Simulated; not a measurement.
# Electron–phonon scattering in Ta2CS2 (R-3m), part 2 of 3

The plan: relax Ta2CS2 (R-3m), check its phonons, and, if the lattice is stable, compute its Eliashberg function and ρ(T).

DFT PBEsol, scalar-relativistic, plane waves, PAW.

So far. Step 2 (Relaxation): The largest force is now 0.0012 eV/Å and the largest stress component 0.039 GPa. Step 3 (Relaxing tightly for phonons): The largest force is now 5.7e-5 eV/Å and the largest stress component 0.0012 GPa, small enough for phonons. The relaxed cell has a = 3.250, c = 25.933 Å (conventional setting).

## Step 4: Electron–phonon run: q 3×3×3, k 9×9×9, scattering 18×18×18

Phonons, couplings and the Boltzmann equation in one run.

Contents of input.yaml:

```yaml
crystal:
  lattice:
    - [1.6249557208, 0.9381686228, 8.6444860837]
    - [-1.6249557208, 0.9381686228, 8.6444860837]
    - [0.0, -1.8763372457, 8.6444860837]
  atoms:
    - { symbol: Ta, position: [0.6212384652, 0.6212384652, 0.6212384652] }
    - { symbol: Ta, position: [0.3787615348, 0.3787615348, 0.3787615348] }
    - { symbol: C, position: [0.0, 0.0, 0.0] }
    - { symbol: S, position: [0.7745082403, 0.7745082403, 0.7745082403] }
    - { symbol: S, position: [0.2254917597, 0.2254917597, 0.2254917597] }
kpoints:
  mp_grid: { grid: [9, 9, 9] }
hamiltonian:
  xc: pbesol
scf:
  occupations: { method: methfessel_paxton, width: 0.2 }
output:
  eigenvalues: true
phonons:
  method: dfpt
  qmesh: [3, 3, 3]
  temperatures: { t_max: 1000, t_step: 50 }
  qpath:
    path:
      - [[0.0, 0.0, 0.0], [0.5, 0.5, 0.5]]
      - [[0.5, 0.0, 0.0], [0.0, 0.0, 0.0]]
    npoints: 6
  electrical_resistivity:
    mesh: [18, 18, 18]
    temperatures: [20.0, 50.0, 80.0, 100.0, 150.0, 200.0, 273.0, 300.0, 400.0, 500.0, 600.0, 800.0]
  superconductivity: { mesh: [18, 18, 18] }
```

Command:

```sh
dft run input.yaml --threads 16 --pin off --max-ram 61440MiB --backend cuda --events-out ev --progress --plain --runs-dir out
```

Numbers of over 12 decimals in the logs are rounded to 6 here.

The log of the run:

```text
Warning: phonons: the dynamical matrix that this run interpolates holds no multipole term above the dipole-dipole one, and a site of this crystal is no centre of inversion, so its interpolated transverse optical and acoustic branches and sound speeds can stay off near Gamma, and the density of states and the thermodynamics with them. What a run solves at a wave vector of phonons.qpoints, Gamma apart, where the deck admits one, is free of this, and under fd what a larger phonons.supercell samples
[...]
Crystal: 5 atoms, lattice volume = 79.070 Å³
Basis set: ecut = 420 eV, 1577 PW (Γ), exchange–correlation on 120×120×120 points (8 copies of the dense FFT grid, shifted against one another)
Bands: 26, of which v1, the nominal top of the filled ones, is band 21 counted from 1 (20 counted from 0)
Symmetry: 12 space group operations
k-points: 85 of 729
[...]
SCF iter   1: F=—  HF=-21634.576636 eV  |F-HF|=—  |Δ(HF+E_count)|=         —  Δρ=9.56e-3  dr2=3.58e-1  ethr=1.77e-3  ⟨swp⟩=5.5  Hψ=10285  notcnv=0
[...]
SCF iter   2: F=—  HF=-21634.546448 eV  |F-HF|=—  |Δ(HF+E_count)|=   3.02e-2  S|Δr|=    0.00e0  Δρ=5.53e-3  dr2=6.88e-2  ethr=8.52e-4  ⟨swp⟩=2.0  Hψ=3182  notcnv=0
[...]
SCF iter   9: F=-21634.534257 eV  HF=-21634.534257 eV  |F-HF|=3.64e-12  |Δ(HF+E_count)|=  2.91e-11  S|Δr|=    0.00e0  Δρ=7.17e-8  dr2=3.40e-12  ethr=1.00e-12  ⟨swp⟩=8.5  Hψ=17932  notcnv=0
SCF 1 converged in 9 iterations: F = -21634.534257 eV  dr2 = 3.40e-12
[...]
iter 1 solved again at ethr=2.46e-7 eV; its pass at ethr=3.10e-3 eV (dr2=1.03e-4 eV) is discarded
SCF iter   1: F=—  HF=-21634.534198 eV  |F-HF|=—  |Δ(HF+E_count)|=         —  Δρ=1.24e-6  dr2=1.11e-9  ethr=2.46e-7  ⟨swp⟩=4.1  Hψ=16956  notcnv=0
eigensolver tolerance schedule: the retry pair's looser diagonalisation over-reported the residual by 93105.99 of it (diagonalisation noise at an unbounded share of the residual, at the tolerance the schedule requests for it); recorded, not acted on — ethr = c·dr2/N_el stays at c = 1.0e-1
[...]
SCF 2 converged in 7 iterations: F = -21634.534257 eV  dr2 = 1.85e-12
[...]
SCF 3 converged in 9 iterations: F = -21634.534257 eV  dr2 = 3.21e-12
[...]
SCF converged after 9 iterations
[...]
zero-point energy: 0.276555 eV/cell   skipped modes (ω ≤ 0): 3   left out of the sums: 1.45e-5 of the cell's modes: C_V's classical limit lies that fraction below 3 k_B per atom; for a crystal, a wire or a layer, F and S can be off by more, and a phonons.interpolated_qmesh denser along its periods is the remedy for the sampling
--- Electrical resistivity: potentials and phonons of a 3×3×3 supercell ---
  scattering by harmonic phonons alone, with no dipole-dipole term; scattering by other electrons, impurities, surfaces and spin disorder is left out, and so is spin–orbit coupling
  the resistivity is that of a variational response, whose dependence on the energy is improved iteratively
  at the Fermi level of each mesh (of a tensor a third of its trace):
           mesh   spin    states/(eV spin)  plasma energy (eV)         λ      λ_tr    ħω_log (meV)
       18×18×18                     0.6183              4.0714    0.6078    0.7800          15.069
          9×9×9                     0.5205              3.4419    0.4986    0.5991          15.251
  resistivity on the deck's mesh, µΩ·cm:
     T (K)       trace/3  mesh converged            xx            yy            zz    lowest order   relaxation time
     20.00     5.2226e-1              no     1.1945e-1     1.1945e-1      1.3279e0       9.0429e-1         5.3328e-1
     50.00      8.3234e0              no      2.7058e0      2.7058e0      1.9559e1        9.7251e0          7.8869e0
     80.00      2.0562e1              no      6.9821e0      6.9821e0      4.7722e1        2.1970e1          1.9259e1
    100.00      2.9053e1              no      9.9098e0      9.9098e0      6.7341e1        3.0422e1          2.7189e1
    150.00      5.0310e1              no      1.7159e1      1.7159e1      1.1661e2        5.1837e1          4.7127e1
    200.00      7.1727e1              no      2.4436e1      2.4436e1      1.6631e2        7.3688e1          6.7263e1
    273.00      1.0309e2              no      3.5171e1      3.5171e1      2.3893e2        1.0607e2          9.6765e1
    300.00      1.1459e2              no      3.9155e1      3.9155e1      2.6547e2        1.1809e2          1.0758e2
    400.00      1.5623e2              no      5.3864e1      5.3864e1      3.6096e2        1.6224e2          1.4667e2
    500.00      1.9604e2              no      6.8421e1      6.8421e1      4.5128e2        2.0544e2          1.8396e2
    600.00      2.3403e2              no      8.2790e1      8.2790e1      5.3651e2        2.4745e2          2.1945e2
    800.00      3.0560e2              no      1.1100e2      1.1100e2      6.9479e2        3.2786e2          2.8608e2
  mean free path at 20 K (of a tensor a third of its trace): 1808 nm by what each carries, 1093 by the Fermi surface alone
[...]
the resistivity times a path that all electrons share, by the Fermi surface of the deck's mesh alone (a third of the trace): 5.117e-15 Ω·m²
  not converged in the mesh (λ; λ_tr; the resistivity at 20 K by 37.15 %; the resistivity at 50 K by 28.67 %; the resistivity at 80 K by 26.62 %; the resistivity at 100 K by 26.20 %; the resistivity at 150 K by 25.77 %; the resistivity at 200 K by 25.50 %; the resistivity at 273 K by 25.10 %; the resistivity at 300 K by 24.92 %; the resistivity at 400 K by 24.08 %; the resistivity at 500 K by 22.94 %; the resistivity [...]
  vibrations of 27 cells: unjudged by the run; compare a larger repeat
  the changes of the potential over all sites missed a rigid shift's by 0.00 % (the site terms' by 0.00 %)
--- Superconductivity: potentials and phonons of a 3×3×3 supercell ---
           mesh         λ    ħω_log (meV)  μ* declared at (meV)
       18×18×18    0.6078          15.069               29.484
          9×9×9    0.4986          15.251               29.328
  λ by the species' shares of the modes' patterns: Ta 0.4694, C 0.0631, S 0.0753
  with the Fermi level up to 80.1 meV (the hardest mode) off, states and modes as they are: density of states 0.4877 to 0.7612 /eV of one spin and cell, λ 0.4918 to 0.7295
  transition temperature on the deck's mesh (K), isotropic and anisotropic, restricted to the Fermi surface (FSR) and over the full bandwidth (FBW), and the last with the density of states resolved in a narrower window:
        μ*   McMillan   Allen–Dynes      iso. FSR      iso. FBW    aniso. FSR    aniso. FBW  narrow window
      0.08      5.062         5.261         4.475         4.489         4.594         4.586          4.586
      0.10      4.158         4.305         3.565         3.576         3.689         3.681          3.682
      0.12      3.333         3.439         2.789         2.799         2.915         2.910          2.911
      0.13      2.952         3.042         2.448         2.459         2.574         2.571          2.573
      0.14      2.594         2.669         2.137         2.148         2.263         2.262          2.264
      0.16      1.948         2.000         1.600         1.613         1.724         1.727          1.730
      0.20      0.953         0.975         0.827         0.842         0.939         0.948          0.951
  isotope coefficients −∂ln Tc/∂ln M under μ* = 0.13, the force constants as they are, of the isotropic transitions restricted to the Fermi surface and over the full bandwidth: Ta 0.426 and 0.428, C -0.042 and -0.043, S 0.003 and 0.003
  gaps at the Fermi level over the full bandwidth under μ* = 0.1, 0.920 K: 0.302 to 0.673 meV
[...]
not converged in the mesh (λ, the transition temperature): between neighbouring meshes, the two finest first, λ moves by 17.97 % and the anisotropic transition temperature over the full bandwidth at μ* = 0.13 by 54.85 %; converged means that the two finest part by at most 2.00 % and 5.00 %
  vibrations of 27 cells: unjudged by the run; compare a larger repeat
[...]
```

It took 1.7 min on 1 × NVIDIA GB200 with 16 threads of Arm Neoverse V2, shared host; peak memory 5.6 GiB.

Reading the cycles: dr2 is the Hartree energy of the density residual (eV), the measure of convergence; HF is the Harris–Foulkes estimate of the energy, which meets the free energy F at convergence.

Numbers from this step:

| Quantity | Value |
| --- | --- |
| zero-point energy | 0.2766 eV/cell |
| share of imaginary modes in the plain interpolation between solved wavevectors | 0 |
| highest frequency, solved or plainly interpolated | 646.1 cm⁻¹ |
| Debye temperature (second moment) | 649 K |
| resistivity at 300 K | 114.6 μΩ cm, mean of the axes |
| coupling constant λ | 0.6078 |
| density of states at the Fermi level | 0.6183 states/eV a spin and cell |
| log mean phonon energy ħω_log | 15.07 meV |
| transport coupling constant λ_tr | 0.8534, 0.8534, 0.6333 (xx, yy, zz) |
| Drude plasma energy | 4.855, 4.855, 1.606 eV (xx, yy, zz) |
| resistivity times mean free path | 13.94, 13.94, 125.7 × 10⁻¹⁶ Ω m² (xx, yy, zz) |
| second-moment phonon energy ħω₂ | 29.48 meV |

Solved on the 3×3×3 mesh alone; all other wavevectors are interpolated. Phonon branches along the path, in cm⁻¹:

```csv
point,branch 1,branch 2,branch 3,branch 4,branch 12,branch 13,branch 14,branch 15
Γ,0,0,0,116,384,596,622,622
T,12,12,23,115,375,593,620,620
jump to L,106,114,135,142,348,588,640,643
Γ,0,0,0,116,384,596,622,622
```

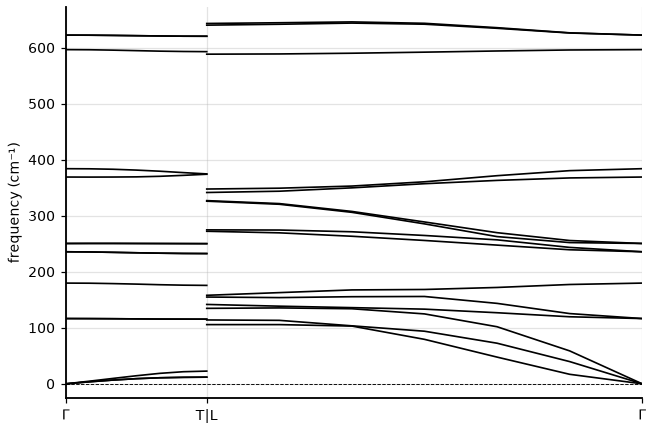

Phonon branches along the path.

The Eliashberg function α²F has structure finer than the step of the table below, so its rows give means over 5 meV, whole bins alone (the curve runs from 0.313 to 79.8 meV). Peaks (meV: height): α²F 13.5: 0.475, 19.1: 0.364, 34.1: 0.117, 42.9: 0.110, 72.9: 0.789, 79.2: 0.823; α²F tr 13.5: 0.703, 19.1: 0.593, 42.9: 0.125, 72.9: 0.829, 79.2: 0.974.

The Eliashberg function α²F by phonon energy; means over each step:

```csv
phonon energy (meV),α²F,α²F tr
5,0.0643,0.0796
10,0.137,0.198
15,0.251,0.338
20,0.125,0.183
25,1.1e-4,8.6e-5
30,0.0653,0.0445
35,0.0777,0.0609
40,0.0448,0.0425
45,0.0408,0.0453
50,4.3e-4,2.4e-4
55,0,0
60,0,0
65,0,0
70,0.0283,0.0289
75,0.172,0.192
```

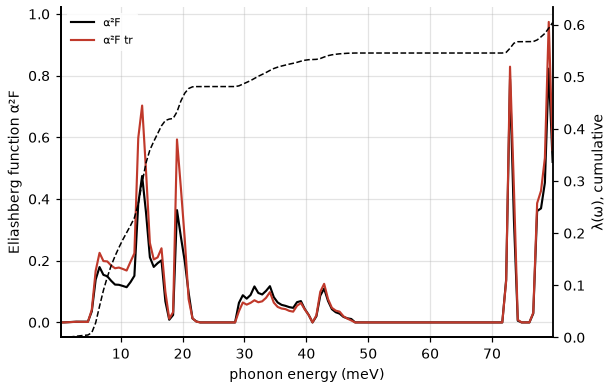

Eliashberg function α²F against phonon energy. The dashed line is the running λ.

Phonon-limited, linearised Boltzmann equation on a 18x18x18 mesh. Resistivity against temperature; values in μΩ cm:

```csv
temperature (K),along x,along z
20,0.119,1.33
50,2.71,19.6
80,6.98,47.7
100,9.91,67.3
150,17.2,117
200,24.4,166
273,35.2,239
300,39.2,266
400,53.9,361
500,68.4,451
600,82.8,536
800,111,695
```

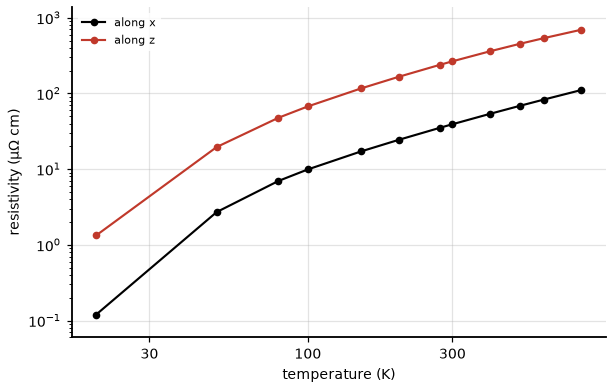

Resistivity, plotted against temperature.

Resistivity, by row:

```csv
T (K),ρ_xx (μΩ cm),ρ_yy,ρ_zz,"ρ by Ziman's lowest order, mean","ρ by relaxation times, mean",within 2 % of the coarser mesh
20,0.1195,0.1195,1.328,0.9043,0.5333,no
50,2.706,2.706,19.56,9.725,7.887,no
80,6.982,6.982,47.72,21.97,19.26,no
100,9.91,9.91,67.34,30.42,27.19,no
150,17.16,17.16,116.6,51.84,47.13,no
200,24.44,24.44,166.3,73.69,67.26,no
273,35.17,35.17,238.9,106.1,96.77,no
300,39.16,39.16,265.5,118.1,107.6,no
400,53.86,53.86,361,162.2,146.7,no
500,68.42,68.42,451.3,205.4,184,no
600,82.79,82.79,536.5,247.4,219.4,no
800,111,111,694.8,327.9,286.1,no
```

Some points of the scattering mesh along the symmetry lines, up to three branches each (those of largest λ), at most 39 rows; the frequencies are those of the scattering step, which can differ from the solved and plainly interpolated ones; single rows converge slowly. Mode couplings:

```csv
q1,q2,q3,branch,ħω (meV),λ_q,half width (meV)
0.1667,0.1667,0.1667,3,1.19,0.41,0.00112
0.1667,0.1667,0.1667,7,29.1,0.208,0.343
0.1667,0.1667,0.1667,8,29.1,0.208,0.343
0.5,0.5,0.5,3,2.81,0.0863,0.00133
0.5,0.5,0.5,7,28.83,0.172,0.278
0.5,0.5,0.5,8,28.83,0.172,0.278
0.5,0,0,1,13.11,0.1,0.0334
0.5,0,0,2,14.13,0.188,0.073
0.5,0,0,6,19.59,0.161,0.12
0.1667,0,0,2,8.99,0.0408,0.00641
0.1667,0,0,3,12.64,0.0252,0.00781
0.1667,0,0,7,30.7,0.0266,0.0487
```

The Eliashberg function α²F has structure finer than the step of the table below, so its rows give means over 10 meV, whole bins alone (the curve runs from 0.313 to 79.8 meV). Peaks (meV: height): α²F 13.5: 0.475, 19.1: 0.364, 72.9: 0.789, 79.2: 0.823; Ta 6.6: 0.178, 13.5: 0.457, 19.1: 0.347; C 72.9: 0.775, 79.2: 0.809; S 31.6: 0.103, 34.1: 0.109, 39.1: 0.066, 42.9: 0.101.

Eliashberg function α²F against phonon energy; means over each step:

```csv
phonon energy (meV),α²F,Ta,C,S
10,0.185,0.180,5.2e-4,0.00465
20,0.103,0.0953,6.6e-4,0.00687
30,0.0571,0.00539,1.8e-5,0.0517
40,0.0528,0.00333,1.0e-4,0.0493
50,0.00469,6.8e-4,1.3e-5,0.00400
60,0,0,0,0
70,0.0793,8.4e-4,0.0777,7.6e-4
```

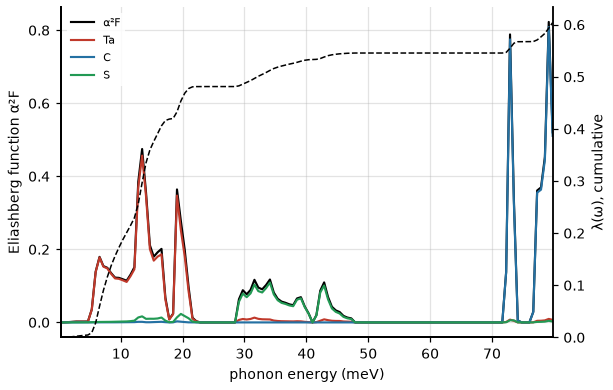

Eliashberg function α²F, plotted against phonon energy. The dashed line is the running λ.

λ by element:

```csv
share in the modes' patterns,λ
Ta,0.4694
C,0.06311
S,0.07535
```

λ by pair of elements:

```csv
motions of the sites of,λ
Ta-Ta,0.7069
Ta-C,-0.2169
Ta-S,-0.1824
C-C,0.1511
C-S,0.02017
S-S,0.129
```

Largest shares of lambda; single rows converge slowly. Strongest modes:

```csv
q1,q2,q3,star,branch,ħω (meV),λ_q,half width (meV)
0.1111,0.4444,-0.2222,12,1,5.171,4.631,0.2405
0.05556,0.3889,-0.2778,12,1,5.171,4.591,0.2384
0,0.3333,-0.3889,12,1,6.64,2.536,0.2172
0.05556,0.4444,-0.2778,12,1,6.635,2.528,0.2162
0.05556,0.3889,-0.3333,12,1,6.645,2.517,0.2159
0.1111,-0.5,-0.2222,12,1,6.63,2.514,0.2147
0.1667,0.4444,-0.1667,12,1,6.627,2.502,0.2134
0.1111,0.3889,-0.2222,12,1,6.624,2.491,0.2123
```

300 K. Table of cumulative share of the conductivity by mean free path:

```csv
mean free path (nm),along x,along z
1.26,0.00272,0.00224
1.41,0.00484,0.00367
1.58,0.00767,0.00653
1.78,0.0114,0.0107
2.00,0.0195,0.0203
2.24,0.0325,0.0335
2.51,0.0564,0.0507
2.82,0.108,0.0815
3.16,0.197,0.151
3.55,0.346,0.268
3.98,0.531,0.502
4.47,0.772,0.731
5.01,0.920,0.897
5.62,0.998,0.998
```

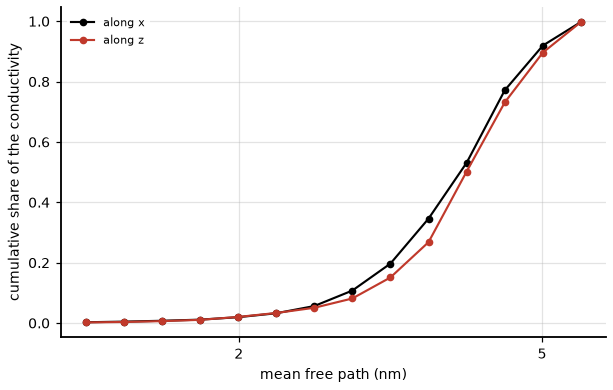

Cumulative share of the conductivity, plotted against mean free path.

Resistivity by mesh:

```csv
mesh,T (K),mean rho (μΩ cm)
18x18x18,20,0.5223
18x18x18,300,114.6
18x18x18,800,305.6
9x9x9,20,0.3421
9x9x9,300,94.13
9x9x9,800,268.5
```

Rigid bands, phonons held. Table of density of states per spin and coupling constant by shift of the Fermi level:

```csv
shift of the Fermi level (eV),N (states/eV a spin),λ
-0.225,0.422,0.384
-0.200,0.421,0.398
-0.175,0.459,0.429
-0.150,0.426,0.441
-0.125,0.446,0.458
-0.100,0.481,0.487
-0.075,0.494,0.497
-0.050,0.534,0.531
-0.025,0.577,0.570
0.000,0.618,0.608
0.025,0.667,0.646
0.050,0.718,0.690
0.075,0.734,0.709
0.100,0.873,0.815
0.125,0.952,0.879
0.150,0.887,0.836
0.175,0.781,0.764
0.200,0.776,0.763
0.225,0.757,0.746
```

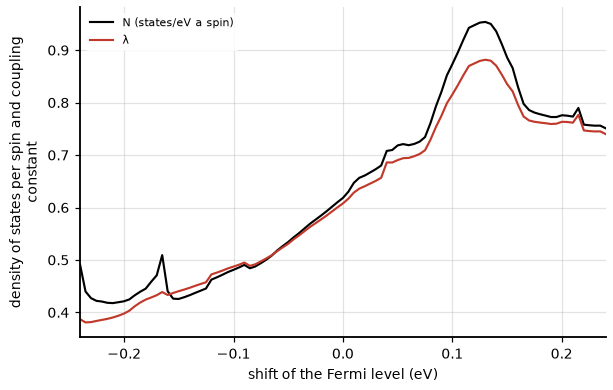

Density of states per spin and coupling constant against shift of the Fermi level.

Table of share of the Fermi-level states by lambda of a state:

```csv
lambda of a state,share of the Fermi-level states
0.340,0.0074
0.359,0
0.377,0
0.396,0
0.415,0
0.434,0
0.453,0.0949
0.472,0.0055
0.490,6.0e-4
0.509,0.0014
0.528,0.0214
0.547,0.0726
0.566,0.0278
0.585,0.108
0.604,0.131
0.622,0.118
0.641,0.097
0.660,0.137
0.679,0.098
0.698,0.0357
0.717,0.0239
0.735,0.01
0.754,0.0106
0.773,4.0e-4
```

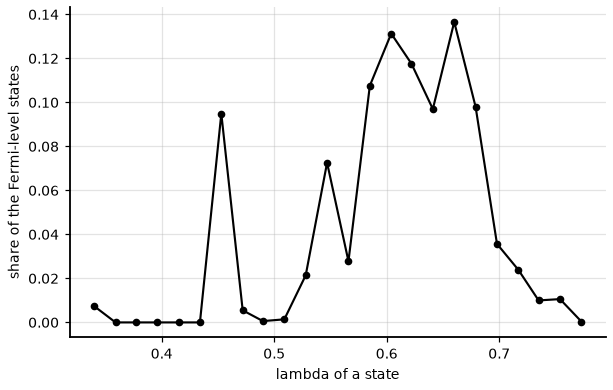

Share of the Fermi-level states against lambda of a state.

No LO-TO term; unit eigenvectors of the mass-weighted matrix. Modes at Γ, with each element's share of the kinetic energy:

```csv
mode,frequency (cm⁻¹),symmetry,Ta %,C %,S %
1,0.0,unnamed,83,3,15
2,0.0,unnamed,83,3,15
3,0.0,unnamed,83,3,15
4,116.5,Eg,89,0,11
5,116.5,Eg,89,0,11
6,179.8,A1g,83,0,17
7,235.7,Eg,11,0,89
8,235.7,Eg,11,0,89
9,250.5,Eu,15,0,85
10,250.5,Eu,15,0,85
11,369.1,A2u,16,1,83
12,384.0,A1g,17,0,83
13,596.5,A2u,1,97,2
14,622.4,Eu,3,97,0
15,622.4,Eu,3,97,0
```

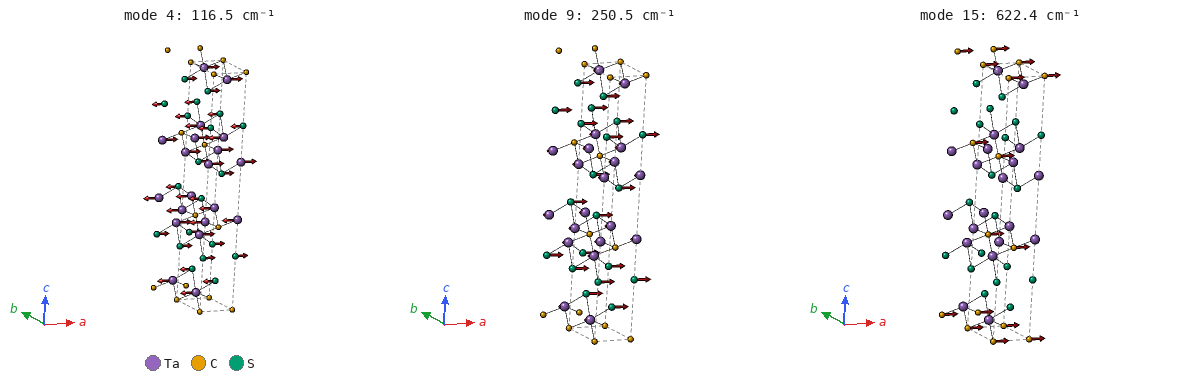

Displacement patterns of modes 4, 9 and 15 at Γ; arrows are exaggerated. Bonds to atoms that aren't drawn are left out. 1×2×1 conventional cells are drawn. Some periodic images of atoms are drawn too.

(Continued in part 3 of 3.)

[Logs are printed without paths, hosts, clocks, repeated set-up lines and the standing remarks that a program may print on its own settings, such as how far it seeks lower states.]

[Hosts, paths, dates, database ids (printed as entryN), source tags and the programs' standing remarks are cut or masked in the printed files.]
